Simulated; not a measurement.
## Nudged elastic band of LiSi$_{32}$ (charge +1) (part 1 of 3)

- system: LiSi$_{32}$ (defect cell, 33 atoms in the cell, total charge +1)
- method: DFT PBE, scalar-relativistic, plane waves, PAW, no spin polarisation

The structure derives from an entry of the Crystallography Open Database.

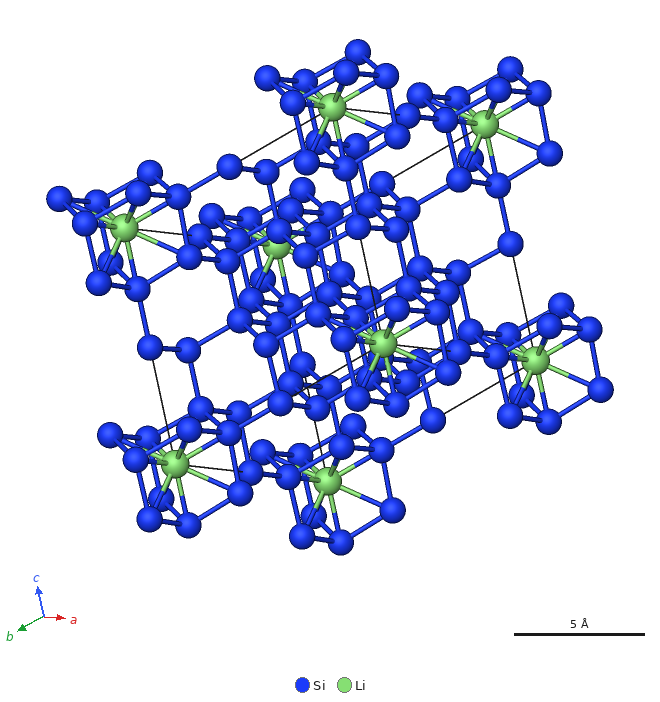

Fig. 1: The starting structure (ball-and-stick view of the cell of the calculation, seen at an oblique angle; bonded neighbours outside the cell are drawn too). Near neighbours in the crystal (not all of them lie inside the picture): Si has 4 Si at 2.35 to 2.36 Å; Si has 1 Li at 2.45 to 2.75 Å and 4 Si at 2.35 to 2.40 Å; Li has 10 Si at 2.45 to 2.75 Å.

### The input
```yaml
crystal:
  lattice:
    - [-5.4696767048, 5.4696767048, -5.4696767048]
    - [5.4696767048, 5.4696767048, 5.4696767048]
    - [5.4696767048, -5.4696767048, -5.4696767048]
  atoms:
    - { symbol: Si, position: [0.2494615118, 0.7490035153, 0.7490063774] }
    - { symbol: Si, position: [6.8609e-06, 2.7189e-06, 0.7415030521] }
    - { symbol: Si, position: [0.4995441874, 0.7505198599, 0.4995456147] }
    - { symbol: Si, position: [0.7490086338, 0.2494663898, 0.7490099935] }
    - { symbol: Si, position: [0.2509697483, 1.5216e-06, 0.5004557533] }
    - { symbol: Si, position: [0.4995456011, 0.4995440845, 0.7505145243] }
    - { symbol: Si, position: [3.0086e-06, 0.2509828621, 0.5004599433] }
    - { symbol: Si, position: [0.74900653, 0.7490050032, 0.249465815] }
    - { symbol: Si, position: [0.5004543264, 1.383e-06, 0.2509773845] }
    - { symbol: Si, position: [0.7505099526, 0.4995454896, 0.4995484591] }
    - { symbol: Si, position: [6.2624e-06, 0.7415220808, 6.5802e-06] }
    - { symbol: Si, position: [0.2584585848, 0.2584552998, 0.2584591207] }
    - { symbol: Si, position: [3.1572e-06, 0.5004570237, 0.2509740429] }
    - { symbol: Si, position: [0.7414859053, 2.7999e-06, 7.185e-06] }
    - { symbol: Si, position: [0.500456748, 0.2509843037, 4.2231e-06] }
    - { symbol: Si, position: [0.2509679372, 0.5004552688, 4.5572e-06] }
    - { symbol: Si, position: [0.2500057554, 0.4999967579, 0.750008236] }
    - { symbol: Si, position: [-5.1657e-06, 0.7487940137, 0.7487924437] }
    - { symbol: Si, position: [0.5061805794, 0.5061900484, 0.5061856875] }
    - { symbol: Si, position: [0.7487917197, -2.4649e-06, 0.7487960221] }
    - { symbol: Si, position: [0.250000224, 0.7500022605, 0.4999964009] }
    - { symbol: Si, position: [0.4999945876, 0.2500006257, 0.7499994792] }
    - { symbol: Si, position: [-1.9075e-05, -9.3753e-06, 0.4937663842] }
    - { symbol: Si, position: [0.750005581, 0.4999972172, 0.2500087115] }
    - { symbol: Si, position: [0.4999938935, 0.7499993743, 0.2500005208] }
    - { symbol: Si, position: [0.749999776, 0.2500033036, 0.4999976388] }
    - { symbol: Si, position: [-1.89756e-05, 0.493780728, -1.38294e-05] }
    - { symbol: Si, position: [0.2512035924, -4.0793e-06, 0.2512064582] }
    - { symbol: Si, position: [-9.9402e-06, 0.2512040078, 0.2512040631] }
    - { symbol: Si, position: [0.7487885286, 0.7487944113, -2.4475e-06] }
    - { symbol: Si, position: [0.4937534639, -9.3689e-06, -1.38492e-05] }
    - { symbol: Si, position: [0.2512013835, 0.2512041341, -5.6678e-06] }
    - { symbol: Li, position: [-0.0001018861, -3.56903e-05, -6.87916e-05] }
total_charge: 1
basis:
  ecutwfc: 420
  xc_grid: 2
kpoints:
  mp_grid: { grid: [2, 2, 2], shift: [0.5, 0.5, 0.5] }
hamiltonian:
  xc: pbe
scf:
  occupations: { method: gaussian, width: 0.02 }
output:
  forces: true
neb:
  images: 5
  f_tol: 0.05
  max_iterations: 70
  order_check: false
  final_atoms:
    - { symbol: Si, position: [0.2509704397, 0.7504559155, 0.7500015165] }
    - { symbol: Si, position: [3.821e-06, -0.0084552998, 0.750003285] }
    - { symbol: Si, position: [0.4995492884, 0.7495447312, 0.5005126684] }
    - { symbol: Si, position: [0.7415003332, 0.2499972811, 0.750004142] }
    - { symbol: Si, position: [0.2494770811, -0.0009828621, 0.4990201465] }
    - { symbol: Si, position: [0.5004608118, 0.5009949968, 0.7500015268] }
    - { symbol: Si, position: [4.3851e-06, 0.2499972001, 0.4914831054] }
    - { symbol: Si, position: [0.7505170193, 0.7495429763, 0.2495461336] }
    - { symbol: Si, position: [0.4995436037, 0.0005336102, 0.2495422441] }
    - { symbol: Si, position: [0.7490257548, 0.4994801401, 0.4990243275] }
    - { symbol: Si, position: [2.9694e-06, 0.7504545104, 0.000964463] }
    - { symbol: Si, position: [0.2509760015, 0.249998617, 0.2504529433] }
    - { symbol: Si, position: [2.8622e-06, 0.5009964847, 0.2504579965] }
    - { symbol: Si, position: [0.7490199193, -0.0009843037, -0.0005275557] }
    - { symbol: Si, position: [0.5004542317, 0.2499984784, 0.0009682267] }
    - { symbol: Si, position: [0.2584844994, 0.5084779192, 0.0084841816] }
    - { symbol: Si, position: [0.2512031412, 0.5012055887, 0.7499941173] }
    - { symbol: Si, position: [-4.3609e-06, 0.7438099516, 0.749990531] }
    - { symbol: Si, position: [0.5000011464, 0.5000006257, 0.4999945192] }
    - { symbol: Si, position: [0.7487901981, -0.0012041341, 0.7499972494] }
    - { symbol: Si, position: [0.2500114782, 0.7500032421, 0.5000089975] }
    - { symbol: Si, position: [0.4937757596, 0.2500093753, 0.7499903003] }
    - { symbol: Si, position: [5.53e-08, -0.0012040078, 0.498786052] }
    - { symbol: Si, position: [0.7499941404, 0.4999977395, 0.2499979636] }
    - { symbol: Si, position: [0.5062054426, 0.756219272, 0.2562002964] }
    - { symbol: Si, position: [0.748798487, 0.2500024649, 0.4987941845] }
    - { symbol: Si, position: [-1.5699e-06, 0.5012059863, 0.0012008206] }
    - { symbol: Si, position: [0.2499943352, -3.3036e-06, 0.2499964724] }
    - { symbol: Si, position: [-4.4803e-06, 0.2500093689, 0.2437628328] }
    - { symbol: Si, position: [0.7500114942, 0.7500027828, 8.3638e-06] }
    - { symbol: Si, position: [0.4999988536, -6.257e-07, -6.0381e-06] }
    - { symbol: Si, position: [0.2512105374, 0.2500040793, 0.0012076717] }
    - { symbol: Li, position: [-3.31013e-05, 0.2500356903, -0.2500661958] }
```

Hardware: 4 threads of Intel Xeon (Granite Rapids), 32 GiB of memory available, shared host.

Command:
```bash
dft run input.yaml --threads 4 --pin off --max-ram 10240MiB --backend cpu --events-out ev --progress --plain --runs-dir out
```

### The program's output
```
Warning: neb: disabling space-group detection — the band's intermediate images generally break the endpoint symmetry, so no spatial operation reduces the k-mesh or symmetrises the density, except that a semilocal band can use its path's symmetry ahead of convergence; time reversal is kept, so that k and −k are solved as one point where they differ and the mesh holds both, and exact exchange and, on two spinor components, a DFT+U term hold to it where the run has them: on two components no moment then forms, and a state that bears one, which a typed moment (crystal.atoms[].spin; refused beside efield: under a hybrid functional) reaches, can lie lower, under hf by electronvolts; crystal.symmetry.detect: false (a key that needs symmetry detection or time reversal refuses this as the deck is read) with time_reversal: false beside it drops time reversal too
Engine: dft, x86_64-unknown-linux-gnu
Pseudopotentials: kind: paw
Pseudopotential: Si, paw, valence charge 4, recommended cutoff 420 eV (normal), Si.paw
Pseudopotential: Li, paw, valence charge 3, recommended cutoff 420 eV (normal), Li.paw
Functional definition: PBE
  parameter kappa = 0.804
  parameter beta = 0.06672455060314922
  exchange = pbe_x(kappa = kappa, mu = beta*pi^2/3)
  correlation = pbe_c(beta = beta)
parallel-image band execution: 4 concurrent image workers
NEB image 0
Crystal: 33 atoms, lattice volume = 654.553 Å³
Basis set: ecut = 420 eV, 12839 PW (Γ), exchange–correlation on 128×128×128 points (8 copies of the dense FFT grid, shifted against one another)
Bands: 98, of which v1, the nominal top of the filled ones, is band 65 counted from 1 (64 counted from 0)
Symmetry: 1 space group operations
k-points: 4 of 8 (time reversal used)
Non-local potential: Si, projectors of the file, l = 0: 2, l = 1: 2, l = 2: 2
Non-local potential: Li, projectors of the file, l = 0: 3, l = 1: 2, l = 2: 1
PAW form: soft (Blöchl's): semilocal exchange-correlation on the pseudo side does not see the compensation charge
PAW one-centre angular grid: Si, 110 points (default); XC on 64 Gauss nodes
PAW one-centre angular grid: Li, 110 points (default); XC on 64 Gauss nodes
Initial density: superposition of atomic densities (neutral atoms scaled as one to the charged cell's electrons: chi_scale 0, normalization atom), corrected by the library's trained network
Initial wavefunctions: pseudopotential atomic-orbital guess
Functional: x = pbe(κ = 0.804, μ = 0.2195149727645171), c = pbe(β = 0.06672455060314922)
SCF iter   1: F=—  HF=-20557.106366 eV  |F-HF|=—  |Δ(HF+E_count)|=         —  Δρ=1.73e-3  dr2=5.27e-2  ethr=1.77e-3  ⟨swp⟩=6.2  Hψ=1846  notcnv=0  defer=42
preconditioner: auto → Resta (q_TF=auto, 2.084 Å⁻¹)  ε∞=5.4  [insulator: Δε(μ)=1.361 eV  Ē_g=7.851 eV  σ=0.020 eV  W_gap=1.00  n_scr=86 (ndim 8)  ℏωp=16.4 eV  f_vac=0.000  D(μ)=0.00/eV (n_scr^D=0)  ε∞_Penn≈5.4]
SCF iter   2: F=—  HF=-20557.100043 eV  |F-HF|=—  |Δ(HF+E_count)|=   6.32e-3  Δρ=9.01e-4  dr2=9.73e-3  ethr=4.05e-5  ⟨swp⟩=3.0  Hψ=525  notcnv=0  defer=92
SCF iter   3: F=—  HF=-20557.098821 eV  |F-HF|=—  |Δ(HF+E_count)|=   1.22e-3  Δρ=2.27e-4  dr2=4.46e-4  ethr=7.48e-6  ⟨swp⟩=2.2  Hψ=565  notcnv=0  defer=92
SCF iter   4: F=—  HF=-20557.098888 eV  |F-HF|=—  |Δ(HF+E_count)|=   6.69e-5  Δρ=3.77e-5  dr2=2.07e-5  ethr=3.43e-7  ⟨swp⟩=2.0  Hψ=552  notcnv=0  defer=92
SCF iter   5: F=—  HF=-20557.098624 eV  |F-HF|=—  |Δ(HF+E_count)|=   2.64e-4  Δρ=1.25e-5  dr2=1.09e-6  ethr=1.59e-8  ⟨swp⟩=2.0  Hψ=471  notcnv=0  defer=92
SCF iter   6: F=-20557.098626 eV  HF=-20557.098626 eV  |F-HF|=2.45e-8  |Δ(HF+E_count)|=   2.29e-6  Δρ=1.72e-6  dr2=3.08e-8  ethr=7.69e-11  ⟨swp⟩=4.0  Hψ=1184  notcnv=0
SCF 1 converged in 6 iterations: F = -20557.098626 eV  dr2 = 3.08e-8
  greatest PAW one-centre occupation: 1.000 electrons in one spin orbital (limit 2), on the Li atom at site 32 (counted from 0), in its partial waves of l = 0
NSCF: frozen V_eff on 4 k-points
NEB image 6
SCF iter   1: F=—  HF=-20557.106345 eV  |F-HF|=—  |Δ(HF+E_count)|=         —  Δρ=1.73e-3  dr2=5.28e-2  ethr=1.77e-3  ⟨swp⟩=6.2  Hψ=1846  notcnv=0  defer=41
SCF iter   2: F=—  HF=-20557.100031 eV  |F-HF|=—  |Δ(HF+E_count)|=   6.31e-3  Δρ=9.01e-4  dr2=9.72e-3  ethr=4.06e-5  ⟨swp⟩=3.0  Hψ=525  notcnv=0  defer=92
SCF iter   3: F=—  HF=-20557.098806 eV  |F-HF|=—  |Δ(HF+E_count)|=   1.23e-3  Δρ=2.27e-4  dr2=4.47e-4  ethr=7.48e-6  ⟨swp⟩=2.2  Hψ=565  notcnv=0  defer=92
SCF iter   4: F=—  HF=-20557.098879 eV  |F-HF|=—  |Δ(HF+E_count)|=   7.27e-5  Δρ=3.77e-5  dr2=2.06e-5  ethr=3.44e-7  ⟨swp⟩=2.0  Hψ=552  notcnv=0  defer=92
SCF iter   5: F=—  HF=-20557.098624 eV  |F-HF|=—  |Δ(HF+E_count)|=   2.55e-4  Δρ=1.25e-5  dr2=1.08e-6  ethr=1.59e-8  ⟨swp⟩=2.0  Hψ=471  notcnv=0  defer=92
SCF iter   6: F=-20557.098626 eV  HF=-20557.098626 eV  |F-HF|=2.25e-8  |Δ(HF+E_count)|=   2.28e-6  Δρ=1.70e-6  dr2=3.15e-8  ethr=7.69e-11  ⟨swp⟩=4.0  Hψ=1184  notcnv=0
SCF 2 converged in 6 iterations: F = -20557.098626 eV  dr2 = 3.15e-8
[... from here on the iterations of each SCF are left out, up to the last one ...]
NSCF: frozen V_eff on 4 k-points
NEB end point (image 0): max|allowed force component| = 1.703e-3 eV/Å (the criterion of neb.relax_end_points is 1.000e-2)
NEB end point (image 6): max|allowed force component| = 1.700e-3 eV/Å (the criterion of neb.relax_end_points is 1.000e-2)
NEB image 1
preconditioner: auto → Resta (q_TF=auto, 2.084 Å⁻¹)  ε∞=5.4  [insulator: Δε(μ)=1.316 eV  Ē_g=7.851 eV  σ=0.020 eV  W_gap=1.00  n_scr=86 (ndim 8)  ℏωp=16.4 eV  f_vac=0.000  D(μ)=0.00/eV (n_scr^D=0)  ε∞_Penn≈5.4]
SCF 3 converged in 7 iterations: F = -20556.131492 eV  dr2 = 4.99e-9
NEB image 2
preconditioner: auto → Resta (q_TF=auto, 2.084 Å⁻¹)  ε∞=5.4  [insulator: Δε(μ)=1.253 eV  Ē_g=7.842 eV  σ=0.020 eV  W_gap=1.00  n_scr=86 (ndim 8)  ℏωp=16.4 eV  f_vac=0.000  D(μ)=0.00/eV (n_scr^D=0)  ε∞_Penn≈5.4]
SCF 4 converged in 7 iterations: F = -20552.367953 eV  dr2 = 1.39e-8
NEB image 3
preconditioner: auto → Resta (q_TF=auto, 2.084 Å⁻¹)  ε∞=5.4  [insulator: Δε(μ)=1.195 eV  Ē_g=7.826 eV  σ=0.020 eV  W_gap=1.00  n_scr=86 (ndim 8)  ℏωp=16.4 eV  f_vac=0.000  D(μ)=0.00/eV (n_scr^D=0)  ε∞_Penn≈5.4]
SCF 5 converged in 7 iterations: F = -20549.157009 eV  dr2 = 3.81e-8
NEB image 4
SCF 6 converged in 7 iterations: F = -20552.373053 eV  dr2 = 1.49e-8
NEB image 5
SCF 7 converged in 7 iterations: F = -20556.133761 eV  dr2 = 4.81e-9
NEB iter   1: max|band force component| = 1.902e1 eV/Å  barrier→ = 7.9416 eV  barrier← = 7.9416 eV  Δτ_max = 0.1942 Å  (47 SCF iters)
NEB image 1
Initial density: handed on by an earlier stage of this run
Initial wavefunctions: those handed on with the density
preconditioner: auto → Resta (q_TF=auto, 2.084 Å⁻¹)  ε∞=5.4  [insulator: Δε(μ)=1.337 eV  Ē_g=7.850 eV  σ=0.020 eV  W_gap=1.00  n_scr=86 (ndim 8)  ℏωp=16.4 eV  f_vac=0.000  D(μ)=0.00/eV (n_scr^D=0)  ε∞_Penn≈5.4]
SCF 8 converged in 6 iterations: F = -20556.467294 eV  dr2 = 7.19e-8
NEB image 2
preconditioner: auto → Resta (q_TF=auto, 2.084 Å⁻¹)  ε∞=5.4  [insulator: Δε(μ)=1.301 eV  Ē_g=7.842 eV  σ=0.020 eV  W_gap=1.00  n_scr=86 (ndim 8)  ℏωp=16.4 eV  f_vac=0.000  D(μ)=0.00/eV (n_scr^D=0)  ε∞_Penn≈5.4]
SCF 9 converged in 7 iterations: F = -20554.020234 eV  dr2 = 8.56e-9
NEB image 3
preconditioner: auto → Resta (q_TF=auto, 2.084 Å⁻¹)  ε∞=5.4  [insulator: Δε(μ)=1.250 eV  Ē_g=7.829 eV  σ=0.020 eV  W_gap=1.00  n_scr=86 (ndim 8)  ℏωp=16.4 eV  f_vac=0.000  D(μ)=0.00/eV (n_scr^D=0)  ε∞_Penn≈5.4]
SCF 10 converged in 7 iterations: F = -20551.784751 eV  dr2 = 2.01e-8
NEB image 4
SCF 11 converged in 7 iterations: F = -20554.023610 eV  dr2 = 8.51e-9
NEB image 5
SCF 12 converged in 6 iterations: F = -20556.468959 eV  dr2 = 7.04e-8
NEB iter   2: max|band force component| = 1.477e1 eV/Å  barrier→ = 5.3139 eV  barrier← = 5.3139 eV  Δτ_max = 0.1955 Å  (33 SCF iters)
[... from here on the SCF iterations and repeated set-up lines of each step are left out, up to the last step ...]
NEB image 1
SCF 13 converged in 6 iterations: F = -20556.653233 eV  dr2 = 7.05e-8
NEB image 2
SCF 14 converged in 7 iterations: F = -20555.709352 eV  dr2 = 9.34e-9
NEB image 3
SCF 15 converged in 7 iterations: F = -20555.054882 eV  dr2 = 1.33e-8
NEB image 4
SCF 16 converged in 7 iterations: F = -20555.710550 eV  dr2 = 8.83e-9
NEB image 5
SCF 17 converged in 6 iterations: F = -20556.654198 eV  dr2 = 7.03e-8
NEB iter   3: max|band force component| = 6.299e0 eV/Å  barrier→ = 2.0437 eV  barrier← = 2.0437 eV  Δτ_max = 0.1961 Å  (33 SCF iters)
NEB image 1
SCF 18 converged in 6 iterations: F = -20556.676609 eV  dr2 = 2.40e-8
NEB image 2
SCF 19 converged in 7 iterations: F = -20556.256053 eV  dr2 = 6.83e-9
NEB image 3
SCF 20 converged in 7 iterations: F = -20556.005787 eV  dr2 = 6.65e-9
NEB image 4
SCF 21 converged in 7 iterations: F = -20556.256439 eV  dr2 = 6.83e-9
NEB image 5
SCF 22 converged in 6 iterations: F = -20556.677372 eV  dr2 = 2.40e-8
NEB iter   4: max|band force component| = 3.755e0 eV/Å  barrier→ = 1.0928 eV  barrier← = 1.0928 eV  Δτ_max = 0.1969 Å  (33 SCF iters)
NEB image 1
SCF 23 converged in 6 iterations: F = -20556.666545 eV  dr2 = 1.39e-8
NEB image 2
SCF 24 converged in 7 iterations: F = -20556.514506 eV  dr2 = 5.57e-9
NEB image 3
SCF 25 converged in 6 iterations: F = -20556.567165 eV  dr2 = 9.49e-8
NEB image 4
SCF 26 converged in 7 iterations: F = -20556.514248 eV  dr2 = 5.55e-9
NEB image 5
SCF 27 converged in 6 iterations: F = -20556.667203 eV  dr2 = 1.39e-8
NEB iter   5: max|band force component| = 2.211e0 eV/Å  barrier→ = 0.5844 eV  barrier← = 0.5844 eV  Δτ_max = 0.1970 Å  (32 SCF iters)
NEB image 1
SCF 28 converged in 5 iterations: F = -20556.654972 eV  dr2 = 2.27e-8
NEB image 2
SCF 29 converged in 6 iterations: F = -20556.558958 eV  dr2 = 1.60e-8
NEB image 3
SCF 30 converged in 6 iterations: F = -20556.885811 eV  dr2 = 9.26e-8
NEB image 4
SCF 31 converged in 6 iterations: F = -20556.558440 eV  dr2 = 1.59e-8
NEB image 5
SCF 32 converged in 5 iterations: F = -20556.655623 eV  dr2 = 2.25e-8
NEB iter   6: max|band force component| = 1.249e0 eV/Å  barrier→ = 0.5402 eV  barrier← = 0.5402 eV  Δτ_max = 0.1977 Å  (28 SCF iters)
NEB image 1
SCF 33 converged in 5 iterations: F = -20556.635075 eV  dr2 = 4.86e-8
NEB image 2
SCF 34 converged in 6 iterations: F = -20556.556791 eV  dr2 = 3.23e-8
NEB image 3
SCF 35 converged in 6 iterations: F = -20557.048661 eV  dr2 = 9.06e-8
NEB image 4
SCF 36 converged in 6 iterations: F = -20556.556004 eV  dr2 = 3.24e-8
NEB image 5
SCF 37 converged in 5 iterations: F = -20556.635645 eV  dr2 = 4.86e-8
NEB iter   7: max|band force component| = 5.582e-1 eV/Å  barrier→ = 0.5426 eV  barrier← = 0.5426 eV  Δτ_max = 0.1176 Å  (28 SCF iters)
NEB image 1
SCF 38 converged in 5 iterations: F = -20556.628147 eV  dr2 = 9.72e-9
NEB image 2
SCF 39 converged in 6 iterations: F = -20556.614666 eV  dr2 = 1.06e-8
NEB image 3
SCF 40 converged in 6 iterations: F = -20557.089408 eV  dr2 = 3.36e-8
NEB image 4
SCF 41 converged in 6 iterations: F = -20556.614116 eV  dr2 = 1.03e-8
NEB image 5
SCF 42 converged in 5 iterations: F = -20556.628705 eV  dr2 = 9.80e-9
NEB iter   8: max|band force component| = 4.152e-1 eV/Å  barrier→ = 0.4845 eV  barrier← = 0.4845 eV  CI = image 4  Δτ_max = 0.2000 Å  (28 SCF iters)
NEB image 1
SCF 43 converged in 5 iterations: F = -20556.596704 eV  dr2 = 7.80e-8
NEB image 2
SCF 44 converged in 6 iterations: F = -20556.682156 eV  dr2 = 1.21e-8
```

Cost: the PBE path search behind this (33 atoms in its input) took 4.8 min of wall time on 4 threads of Intel Xeon 6975P-C (Granite Rapids). The machine was shared, and the program was a development build.
